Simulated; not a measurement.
# SiPH (singlet): one geometry, many settings at distance Si1–P2 = 2.125 Å

Aim: run SiPH (singlet) at one geometry under a spread of methods and options, and see what each costs and gives.

Program: an electronic-structure code, Gaussian basis. Level of theory: the settings change from run to run. These are calculated values, not measurements.

19 further runs of the same task are left out: 1 for a known fault of the program, 15 that didn't finish, 3 set aside as unsound or not needed.

**1. The geometry**

The geometry derives from a PBE0/def2-TZVP stationary point (not a proven minimum). One bond is set to the value named and the two fragments are kept rigid.

3 atoms, charge 0, spin multiplicity 1.

Atoms are counted from 1 here; the program's logs count them from 0.

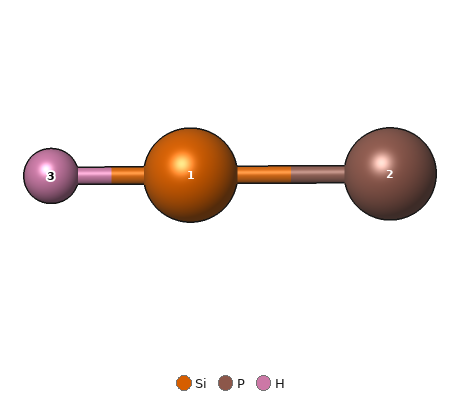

The structure; silicon orange, phosphorus brown, hydrogen pink; atoms are numbered from 1 in the order of the file.

Geometry (Å):

```xyz
3

Si    0.0000    0.0000    0.2140
P     0.0000    0.0000   -1.9110
H     0.0000    0.0000    1.6970
```

**2. MRCISD+Q(relaxed)(4,2)/6-31G**

File in.yaml:

```yaml
crystal:
  periodic: [false, false, false]
  atoms:
    - {symbol: Si, position_ang: [0.000000, 0.000000, 0.214000]}
    - {symbol: P, position_ang: [0.000000, 0.000000, -1.911000]}
    - {symbol: H, position_ang: [0.000000, 0.000000, 1.697000]}
basis:
  gaussian: {orbitals: 6-31G}
correlation: {method: fic_mrcisd_q_relaxed, electrons: outside_noble_gas, active_space: {window: {electrons: 4, orbitals: 2}}}
accuracy: high
scf: {lower_state_search: off}
```

The run is started by

```console
$ dft run in.yaml --threads 1 --pin off --events-out ev --progress --plain --max-ram 2393MiB
```

The log of the run, shortened:

```text
Functional definition: HF
  name "HF"
  cite "Fock, Z. Phys. 61, 126 (1930) doi:10.1007/BF01340294"
  parent pbe
[...]
557 factors; integrals over basis functions are off by at most 3.2e-9 eV
[...]
mean field -17145.05186253 eV, -630.0690346146 hartree, gradient 2.2e-8 eV, S^2 0.000000; 0 other end points of the search recorded, 0 dependent functions left out
reference -17145.05186253 eV, -630.0690346146 hartree; 15, 15 occupied and 13, 13 virtual orbitals, 557 factors
state -17145.05186253 eV, -630.0690346146 hartree
contracted CI cycle   1: correlation 0.00000000 eV, 0.0000000000 hartree, residual 1.16e1 eV
contracted CI cycle   2: correlation -3.40783807 eV, -0.1252357392 hartree, residual 2.81e0 eV
contracted CI cycle   3: correlation -3.69727004 eV, -0.1358721677 hartree, residual 1.11e0 eV
contracted CI cycle   4: correlation -3.74749822 eV, -0.1377180196 hartree, residual 6.33e-1 eV
contracted CI cycle   5: correlation -3.76524708 eV, -0.1383702780 hartree, residual 3.02e-1 eV
contracted CI cycle   6: correlation -3.76907235 eV, -0.1385108542 hartree, residual 1.12e-1 eV
contracted CI cycle   7: correlation -3.76954977 eV, -0.1385283989 hartree, residual 4.41e-2 eV
contracted CI cycle   8: correlation -3.76961340 eV, -0.1385307373 hartree, residual 1.42e-2 eV
contracted CI cycle   9: correlation -3.76962059 eV, -0.1385310015 hartree, residual 4.85e-3 eV
contracted CI cycle  10: correlation -3.76962141 eV, -0.1385310318 hartree, residual 1.77e-3 eV
contracted CI cycle  11: correlation -3.76962152 eV, -0.1385310357 hartree, residual 6.09e-4 eV
contracted CI cycle  12: correlation -3.76962153 eV, -0.1385310361 hartree, residual 1.92e-4 eV
contracted CI cycle  13: correlation -3.76962153 eV, -0.1385310361 hartree, residual 7.12e-5 eV
contracted CI cycle  14: correlation -3.76962153 eV, -0.1385310361 hartree, residual 2.86e-5 eV
contracted CI cycle  15: correlation -3.76962153 eV, -0.1385310361 hartree, residual 1.11e-5 eV
contracted CI cycle  16: correlation -3.76962153 eV, -0.1385310361 hartree, residual 3.96e-6 eV
contracted CI cycle  17: correlation -3.76962153 eV, -0.1385310361 hartree, residual 1.25e-6 eV
contracted CI cycle  18: correlation -3.76962153 eV, -0.1385310361 hartree, residual 4.08e-7 eV
state -17145.05186253 eV, -630.0690346146 hartree; corrected -17149.37321597 eV, -630.2278414243 hartree
WARN: 2 active orbitals are nearly empty or full. The corrections depend on them more than the energy does, and are more stable in an active space without them
Total energy: -17149.37321597 eV, -630.2278414243 hartree
Checks for a lower state left out: stability, starts, cluster_reference, orbital_swaps, neighbouring_geometries, increment
```

Run time: 0.45 s. Hardware: 1 thread of Arm Neoverse V2, shared host.

From the report: 1 determinant; active occupations 2.00, 2.00. The report marks this result as in doubt.

**3. MRCISD+Q(relaxed)(4,7)/6-31G**

File in.yaml:

```yaml
crystal:
  periodic: [false, false, false]
  atoms:
    - {symbol: Si, position_ang: [0.000000, 0.000000, 0.214000]}
    - {symbol: P, position_ang: [0.000000, 0.000000, -1.911000]}
    - {symbol: H, position_ang: [0.000000, 0.000000, 1.697000]}
basis:
  gaussian: {orbitals: 6-31G, fitting: {mean_field: def2-universal-jkfit}}
hamiltonian: {pseudopotentials: {relativity: none}}
correlation: {method: fic_mrcisd_q_relaxed, electrons: outside_noble_gas, active_space: {window: {electrons: 4, orbitals: 7}, states: [{multiplicity: 1, weights: [1, 1, 0.5, 1]}, {multiplicity: 3, weights: [1]}]}}
accuracy: high
```

Launched as before.

The log of the run, shortened:

```text
Functional definition: HF
  name "HF"
  cite "Fock, Z. Phys. 61, 126 (1930) doi:10.1007/BF01340294"
  parent pbe
[...]
274 factors; integrals over basis functions are off by at most 7.4e-2 eV
[...]
mean field -17145.05132906 eV, -630.0690150099 hartree, gradient 2.7e-8 eV, S^2 0.000000; 0 other end points of the search recorded, 0 dependent functions left out; unrestricted orbitals would lower it
reference -17145.05132906 eV, -630.0690150099 hartree; 15, 15 occupied and 13, 13 virtual orbitals, 274 factors
state -17146.97303481 eV, -630.1396363936 hartree
state -17143.56974506 eV, -630.0145678022 hartree
state -17143.17392833 eV, -630.0000218055 hartree
state -17143.16499142 eV, -629.9996933800 hartree
contracted CI cycle   1: correlation -0.00000000 eV, -0.0000000000 hartree, residual 9.13e0 eV
[...]
contracted CI cycle  10: correlation -2.33019449 eV, -0.0856330679 hartree, residual 1.43e-3 eV
contracted CI cycle  11: correlation -2.33019460 eV, -0.0856330722 hartree, residual 8.63e-4 eV
contracted CI cycle  12: correlation -2.33019463 eV, -0.0856330733 hartree, residual 3.91e-4 eV
contracted CI cycle  13: correlation -2.33019464 eV, -0.0856330735 hartree, residual 1.47e-4 eV
contracted CI cycle  14: correlation -2.33019464 eV, -0.0856330735 hartree, residual 4.95e-5 eV
contracted CI cycle  15: correlation -2.33019464 eV, -0.0856330735 hartree, residual 1.63e-5 eV
contracted CI cycle  16: correlation -2.33019464 eV, -0.0856330735 hartree, residual 5.60e-6 eV
contracted CI cycle  17: correlation -2.33019464 eV, -0.0856330735 hartree, residual 1.98e-6 eV
contracted CI cycle  18: correlation -2.33019464 eV, -0.0856330735 hartree, residual 7.55e-7 eV
state -17145.12770647 eV, -630.0718218278 hartree; corrected -17147.67007219 eV, -630.1652520449 hartree
Total energy: -17147.03721333 eV, -630.1419949107 hartree
```

Run time: 6 s. Hardware: 1 thread of Arm Neoverse V2, shared host.

From the report: 441 determinants; active occupations (of the averaged states) 1.55, 1.54, 0.45, 0.44, 0.01, 0.01, 0.00.

**4. CCSDT(Q) on RHF/6-31++G****

File in.yaml:

```yaml
crystal:
  periodic: [false, false, false]
  atoms:
    - {symbol: Si, position_ang: [0.000000, 0.000000, 0.214000]}
    - {symbol: P, position_ang: [0.000000, 0.000000, -1.911000]}
    - {symbol: H, position_ang: [0.000000, 0.000000, 1.697000]}
basis:
  gaussian: {orbitals: "6-31++G**"}
magnetization: {spin_polarized: false}
correlation: {method: ccsdt_q, electrons: valence, diis_vectors: 2}
```

Same command.

The log of the run, shortened:

```text
Functional definition: HF
  name "HF"
  cite "Fock, Z. Phys. 61, 126 (1930) doi:10.1007/BF01340294"
  parent pbe
[...]
779 factors; integrals over basis functions are off by at most 1.1e-7 eV
[...]
mean field -17146.22088957 eV, -630.1119955657 hartree, gradient 1.9e-6 eV, S^2 0.000000; 0 other end points of the search recorded, 0 dependent functions left out; unrestricted orbitals would lower it
10 core orbitals not correlated: weight in the atoms' cores, before any rotation towards them, 1.000 or more for the frozen orbitals, at most 0.000 for the correlated occupied ones
reference -17146.22088957 eV, -630.1119955657 hartree; 5, 5 occupied and 37, 37 virtual orbitals, 779 factors
second order -5.88661811 eV of doubles, -0.00000000 eV of singles
cycle   1  -5.88175118 eV  change    4.9e-3 eV  update   1.6e-1
[...]
cycle  26  -6.83379990 eV  change    2.9e-7 eV  update   2.8e-7
perturbative correction -0.06024995 eV, -0.0022141447 hartree
Total energy: -17153.11493942 eV, -630.3653472247 hartree
```

Run time: 7 s. Hardware: 1 thread of Arm Neoverse V2, shared host.

From the report: correlation -6.8940 eV; T1 0.029; largest double amplitude 0.16.

**5. CASSCF(8,5)/6-31G**

File in.yaml:

```yaml
crystal:
  periodic: [false, false, false]
  atoms:
    - {symbol: Si, position_ang: [0.000000, 0.000000, 0.214000]}
    - {symbol: P, position_ang: [0.000000, 0.000000, -1.911000]}
    - {symbol: H, position_ang: [0.000000, 0.000000, 1.697000]}
basis:
  gaussian: {orbitals: 6-31G}
correlation: {active_space: {window: {electrons: 8, orbitals: 5}, states: [{multiplicity: 1, weights: [1, 1, 1, 1]}]}}
output: {forces: true}
```

The command is unchanged.

The log of the run, shortened:

```text
Functional definition: HF
  name "HF"
  cite "Fock, Z. Phys. 61, 126 (1930) doi:10.1007/BF01340294"
  parent pbe
[...]
544 factors; integrals over basis functions are off by at most 3.3e-8 eV
[...]
mean field -17145.05186253 eV, -630.0690346146 hartree, gradient 1.8e-6 eV, S^2 0.000000; 0 other end points of the search recorded, 0 dependent functions left out
reference -17145.05186253 eV, -630.0690346146 hartree; 15, 15 occupied and 13, 13 virtual orbitals, 544 factors
state -17145.64860487 eV, -630.0909644910 hartree
state -17142.88857234 eV, -629.9895351662 hartree
state -17140.06057378 eV, -629.8856081360 hartree
state -17139.70086043 eV, -629.8723889144 hartree
[...]
Total energy: -17142.07465286 eV, -629.9596241769 hartree
Atom 0 at     0.000000     0.000000     0.214000 Å, force     0.000000     0.000000     0.334342 eV/Å
Atom 1 at     0.000000     0.000000    -1.911000 Å, force     0.000000    -0.000000    -0.270676 eV/Å
Atom 2 at     0.000000     0.000000     1.697000 Å, force    -0.000000    -0.000000    -0.063665 eV/Å
Dipole moment:     0.000000    -0.000000     0.672600 e Å
```

It took 0.75 s on 1 thread of Arm Neoverse V2, shared host.

From the report: 25 determinants; active occupations (of the averaged states) 2.00, 1.75, 1.74, 1.74, 0.77.

**6. CCSD(T)/cc-pVTZ-DK**

File in.yaml:

```yaml
crystal:
  periodic: [false, false, false]
  atoms:
    - {symbol: Si, position_ang: [0.000000, 0.000000, 0.214000]}
    - {symbol: P, position_ang: [0.000000, 0.000000, -1.911000]}
    - {symbol: H, position_ang: [0.000000, 0.000000, 1.697000]}
basis:
  gaussian: {orbitals: cc-pVTZ-DK, point_charges: [{charge: 1.00, position_ang: [3.536, 0.794, -0.070]}]}
magnetization: {spin_polarized: false}
hamiltonian: {xc: {name: r2SCAN}}
correlation: {method: ccsd_t, electrons: valence}
```

The command is unchanged.

The log of the run, shortened:

```text
Functional definition: r2SCAN
  name "r2SCAN"
  cite "Furness, Kaplan, Ning, Perdew & Sun, J. Phys. Chem. Lett. 11, 8208 (2020) doi:10.1021/acs.jpclett.0c02405"
  cite "Furness, Kaplan, Ning, Perdew & Sun, J. Phys. Chem. Lett. 11, 9248 (2020) doi:10.1021/acs.jpclett.0c03077"
  parent r2scan
[...]
480 factors; integrals over basis functions are off by at most 1.1e-3 eV
[...]
mean field -17218.49018998 eV, -632.7678433698 hartree, gradient 2.8e-6 eV, S^2 0.000000; 0 other end points of the search recorded, 0 dependent functions left out
10 core orbitals not correlated: weight in the atoms' cores, before any rotation towards them, 1.000 or more for the frozen orbitals, at most 0.000 for the correlated occupied ones
reference -17186.28290071 eV, -631.5842473202 hartree; 5, 5 occupied and 67, 67 virtual orbitals, 480 factors
second order -7.99387229 eV of doubles, -0.26503902 eV of singles
cycle   1  -7.55686539 eV  change    6.9e-1 eV  update   1.6e-1
[...]
cycle  12  -8.16114775 eV  change    1.1e-5 eV  update   6.1e-6
perturbative correction -0.68405639 eV, -0.0251386088 hartree
Total energy: -17195.12810486 eV, -631.9093025771 hartree
Relativity: scalar
```

Wall time 4.2 s (1 thread of Arm Neoverse V2, shared host).

From the report: correlation -8.8452 eV; T1 0.012; largest double amplitude 0.13. The orbitals are Kohn-Sham ones, so correlation energy and T1 don't compare with those on Hartree-Fock orbitals.

**7. BCCD on RHF/6-31G**

File in.yaml:

```yaml
crystal:
  periodic: [false, false, false]
  atoms:
    - {symbol: Si, position_ang: [0.000000, 0.000000, 0.214000]}
    - {symbol: P, position_ang: [0.000000, 0.000000, -1.911000]}
    - {symbol: H, position_ang: [0.000000, 0.000000, 1.697000]}
basis:
  gaussian: {orbitals: 6-31G}
magnetization: {spin_polarized: false}
correlation: {method: bccd, electrons: outside_noble_gas, diis_vectors: 2}
```

The command is unchanged.

The log of the run, shortened:

```text
Functional definition: HF
  name "HF"
  cite "Fock, Z. Phys. 61, 126 (1930) doi:10.1007/BF01340294"
  parent pbe
[...]
312 factors; integrals over basis functions are off by at most 1.8e-4 eV
[...]
mean field -17145.05171135 eV, -630.0690290585 hartree, gradient 1.7e-6 eV, S^2 0.000000; 0 other end points of the search recorded, 0 dependent functions left out; unrestricted orbitals would lower it
10 core orbitals not correlated: weight in the atoms' cores, before any rotation towards them, 1.000 or more for the frozen orbitals, at most 0.000 for the correlated occupied ones
reference -17145.05171135 eV, -630.0690290585 hartree; 5, 5 occupied and 13, 13 virtual orbitals, 312 factors
second order -3.95721133 eV of doubles, -0.00000000 eV of singles
cycle   1  -3.73496097 eV  change    2.2e-1 eV  update   1.3e-1
[...]
cycle  15  -4.17950479 eV  change   -5.4e-6 eV  update   6.7e-6
WARN: the results are in doubt because among natural orbitals full CI differs from the method by -0.119 eV
Total energy: -17149.23121613 eV, -630.2226230264 hartree
In doubt: among natural orbitals full CI differs from the method by -0.119 eV
```

Run time: 0.3 s. Hardware: 1 thread of Arm Neoverse V2, shared host.

From the report: correlation -4.1795 eV; largest double amplitude 0.18. The program marks this result as in doubt; its last lines say why.

**8. CCSDT/6-31G**

Changes to in.yaml since step 7:

```diff
@@ -9,2 +9,3 @@
 magnetization: {spin_polarized: false}
-correlation: {method: bccd, electrons: outside_noble_gas, diis_vectors: 2}
+hamiltonian: {xc: {name: B3LYP}}
+correlation: {method: ccsdt, electrons: outside_noble_gas}
```

Launched as before.

The log of the run, shortened:

```text
Functional definition: B3LYP
  name "B3LYP"
  cite "Stephens, Devlin, Chabalowski & Frisch, J. Phys. Chem. 98, 11623 (1994) doi:10.1021/j100096a001"
  cite "Becke, Phys. Rev. A 38, 3098 (1988) doi:10.1103/PhysRevA.38.3098"
  cite "Lee, Yang & Parr, Phys. Rev. B 37, 785 (1988) doi:10.1103/PhysRevB.37.785"
  cite "Vosko, Wilk & Nusair, Can. J. Phys. 58, 1200 (1980) doi:10.1139/p80-159"
[...]
544 factors; integrals over basis functions are off by at most 3.3e-8 eV
[...]
mean field -17179.43200438 eV, -631.3324815238 hartree, gradient 8.4e-7 eV, S^2 0.000000; 0 other end points of the search recorded, 0 dependent functions left out
10 core orbitals not correlated: weight in the atoms' cores, before any rotation towards them, 1.000 or more for the frozen orbitals, at most 0.000 for the correlated occupied ones
reference -17144.73925748 eV, -630.0575465907 hartree; 5, 5 occupied and 13, 13 virtual orbitals, 544 factors
second order -4.28488822 eV of doubles, -0.20479175 eV of singles
cycle   1  -3.92460887 eV  change    5.5e-1 eV  update   1.6e-1
[...]
cycle  16  -4.62369450 eV  change    7.3e-7 eV  update   1.8e-7
Total energy: -17149.36295198 eV, -630.2274642297 hartree
```

Wall time 0.96 s (1 thread of Arm Neoverse V2, shared host).

From the report: correlation -4.6237 eV; T1 0.014; largest double amplitude 0.19. The orbitals are Kohn-Sham ones, so correlation energy and T1 don't compare with those on Hartree-Fock orbitals.

**9. CASCI(4,4)/6-31G***

File in.yaml:

```yaml
crystal:
  periodic: [false, false, false]
  atoms:
    - {symbol: Si, position_ang: [0.000000, 0.000000, 0.214000]}
    - {symbol: P, position_ang: [0.000000, 0.000000, -1.911000]}
    - {symbol: H, position_ang: [0.000000, 0.000000, 1.697000]}
basis:
  gaussian: {orbitals: "6-31G*"}
correlation: {active_space: {window: {electrons: 4, orbitals: 4}, fixed_orbitals: true}}
output: {forces: true}
```

Launched as before.

The log of the run, shortened:

```text
Functional definition: HF
  name "HF"
  cite "Fock, Z. Phys. 61, 126 (1930) doi:10.1007/BF01340294"
  parent pbe
[...]
364 factors; integrals over basis functions are off by at most 7.7e-4 eV
[...]
mean field -17146.14015882 eV, -630.1090287653 hartree, gradient 1.0e-6 eV, S^2 0.000000; 0 other end points of the search recorded, 0 dependent functions left out
reference -17146.14015882 eV, -630.1090287653 hartree; 15, 15 occupied and 25, 25 virtual orbitals, 364 factors
state -17147.42306353 eV, -630.1561746441 hartree
[...]
Total energy: -17147.42306353 eV, -630.1561746441 hartree
Atom 0 at     0.000000     0.000000     0.214000 Å, force    -0.000000     0.000000    -2.706120 eV/Å
Atom 1 at     0.000000     0.000000    -1.911000 Å, force     0.000000    -0.000000     3.118667 eV/Å
Atom 2 at     0.000000     0.000000     1.697000 Å, force     0.000000     0.000000    -0.412547 eV/Å
Dipole moment:     0.000000    -0.000000     0.458210 e Å
```

Wall time 0.3 s (1 thread of Arm Neoverse V2, shared host).

From the report: 20 determinants; active occupations 1.90, 1.90, 0.10, 0.10.

**10. MRCISD+Q(10,6)/6-31G**

File in.yaml:

```yaml
crystal:
  periodic: [false, false, false]
  atoms:
    - {symbol: Si, position_ang: [0.000000, 0.000000, 0.214000]}
    - {symbol: P, position_ang: [0.000000, 0.000000, -1.911000]}
    - {symbol: H, position_ang: [0.000000, 0.000000, 1.697000]}
basis:
  gaussian: {orbitals: 6-31G}
correlation: {method: fic_mrcisd_q, electrons: outside_noble_gas, active_space: {window: {electrons: 10, orbitals: 6}, states: [{multiplicity: 1, weights: [1, 1, 0.5]}, {multiplicity: 3, weights: [1]}], root: 2}}
```

The command is unchanged.

The log of the run, shortened:

```text
Functional definition: HF
  name "HF"
  cite "Fock, Z. Phys. 61, 126 (1930) doi:10.1007/BF01340294"
  parent pbe
[...]
544 factors; integrals over basis functions are off by at most 3.3e-8 eV
[...]
mean field -17145.05186253 eV, -630.0690346146 hartree, gradient 1.8e-6 eV, S^2 0.000000; 0 other end points of the search recorded, 0 dependent functions left out; unrestricted orbitals would lower it
reference -17145.05186253 eV, -630.0690346146 hartree; 15, 15 occupied and 13, 13 virtual orbitals, 544 factors
state -17145.79995910 eV, -630.0965266565 hartree
state -17142.94283989 eV, -629.9915294620 hartree
state -17140.04171260 eV, -629.8849150005 hartree
contracted CI cycle   1: correlation 0.00000000 eV, 0.0000000000 hartree, residual 1.05e1 eV
contracted CI cycle   2: correlation -2.75258867 eV, -0.1011557679 hartree, residual 3.21e0 eV
[...]
contracted CI cycle   4: correlation -2.89421208 eV, -0.1063603323 hartree, residual 4.78e-1 eV
contracted CI cycle   5: correlation -2.90564450 eV, -0.1067804657 hartree, residual 2.16e-1 eV
contracted CI cycle   6: correlation -2.90761638 eV, -0.1068529310 hartree, residual 8.53e-2 eV
contracted CI cycle   7: correlation -2.90791935 eV, -0.1068640649 hartree, residual 3.47e-2 eV
contracted CI cycle   8: correlation -2.90796795 eV, -0.1068658510 hartree, residual 1.33e-2 eV
contracted CI cycle   9: correlation -2.90797438 eV, -0.1068660873 hartree, residual 5.11e-3 eV
contracted CI cycle  10: correlation -2.90797523 eV, -0.1068661186 hartree, residual 1.70e-3 eV
contracted CI cycle  11: correlation -2.90797533 eV, -0.1068661224 hartree, residual 5.77e-4 eV
contracted CI cycle  12: correlation -2.90797535 eV, -0.1068661229 hartree, residual 2.18e-4 eV
state -17143.96535095 eV, -630.0291060505 hartree; corrected -17147.37895173 eV, -630.1545535651 hartree
Total energy: -17144.59710364 eV, -630.0523225335 hartree
```

Wall time 1.4 s (1 thread of Arm Neoverse V2, shared host).

From the report: 36 determinants; active occupations (of the averaged states) 2.00, 2.00, 1.92, 1.71, 1.60, 0.78.

**11. The runs in one table**

Where basis and cores are those of an earlier FCI/6-31G run (-17149.5017 eV), and the state is the same kind, the miss against it is given. † marks a result that the program doubts.

| level | correlated | functions | energy (eV) | from FCI (meV) | time |
| --- | --- | --- | --- | --- | --- |
| MRCISD+Q(relaxed)(4,2)/6-31G † | outside noble gas | 28 | -17149.3732 | 128.5 | 0.45 s |
| MRCISD+Q(relaxed)(4,7)/6-31G (mean of several states) | outside noble gas | 28 | -17147.0372 |  | 6 s |
| CCSDT(Q) on RHF/6-31++G** | valence | 52 | -17153.1149 |  | 7 s |
| CASSCF(8,5)/6-31G (mean of several states) |  | 28 | -17142.0747 |  | 0.75 s |
| CCSD(T)/cc-pVTZ-DK (beside a point charge, on r2SCAN orbitals) | valence | 82 | -17195.1281 |  | 4.2 s |
| BCCD on RHF/6-31G † | outside noble gas | 28 | -17149.2312 | 270.5 | 0.3 s |
| CCSDT/6-31G (on B3LYP orbitals) | outside noble gas | 28 | -17149.3630 | 138.8 | 0.96 s |
| CASCI(4,4)/6-31G* |  | 40 | -17147.4231 |  | 0.3 s |
| MRCISD+Q(10,6)/6-31G (excited root 2 of an average) | outside noble gas | 28 | -17144.5971 |  | 1.4 s |

**12. What came out**

| quantity | value |
| --- | --- |
| runs | 9 |
| quickest | BCCD on RHF/6-31G †, 0.3 s |
| slowest | CCSDT(Q) on RHF/6-31++G**, 7 s |

In words: Total energies in different bases, with other cores or another treatment of relativity can't be set against each other. CCSDT(Q) on RHF/6-31++G** took 23 times as long as BCCD on RHF/6-31G †; the jobs differ in more than the method. Among the correlated runs with a miss given, it spans +129 to +271 meV. Cores frozen from Kohn-Sham orbitals shift the total energy.
